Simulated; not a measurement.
# Optical response of CdS

Greenockite (CdS) in the hexagonal space group P6₃mc, with a = 4.150 Å and c = 6.737 Å. The response was computed with LDA, from independent transitions between the bands, on a mesh of 9 × 9 × 5 k-points with the bands interpolated in between, with Gaussian lines of 0.17 eV full width.

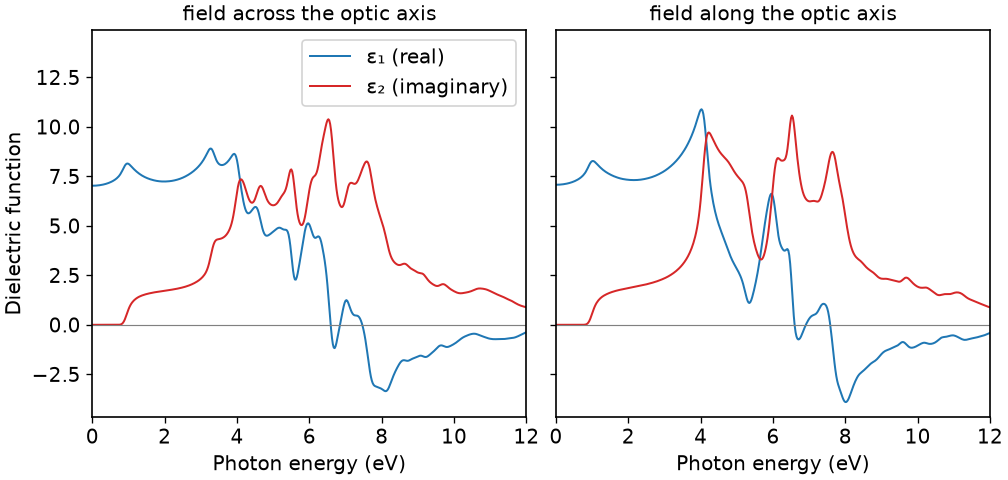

With the ions held still, the dielectric constant at zero frequency is 7.03 with the field across the optic axis; its root, 2.65, is the refractive index between the lattice vibrations and the gap. ε₂ is largest at 6.5 eV, where it reaches 10.4, with further clear peaks at 4.1, 5.5 and 7.6 eV. ε₁ first turns negative at 6.6 eV. With the field along the optic axis, ε₁ starts from 7.08 (an index of 2.66). ε₂ is largest at 6.5 eV, where it reaches 10.6, with further clear peaks at 4.2 and 7.6 eV. ε₁ first turns negative at 6.6 eV. The smallest vertical gap is 0.91 eV; what little ε₂ shows below it comes from the line width.

Excitons are missing, so measured absorption is stronger near its onset. Local fields are left out too. The gap of LDA is as a rule too small: direct transitions that show just above it here may need more energy in the real crystal.

Run time: 82 s on 4 threads of AMD EPYC (Zen 3), shared host (SCF, optical response and bands, LDA, CdS, 4 atoms, k-mesh 6×6×4, cutoff 420 eV, dense mesh 9×9×5).
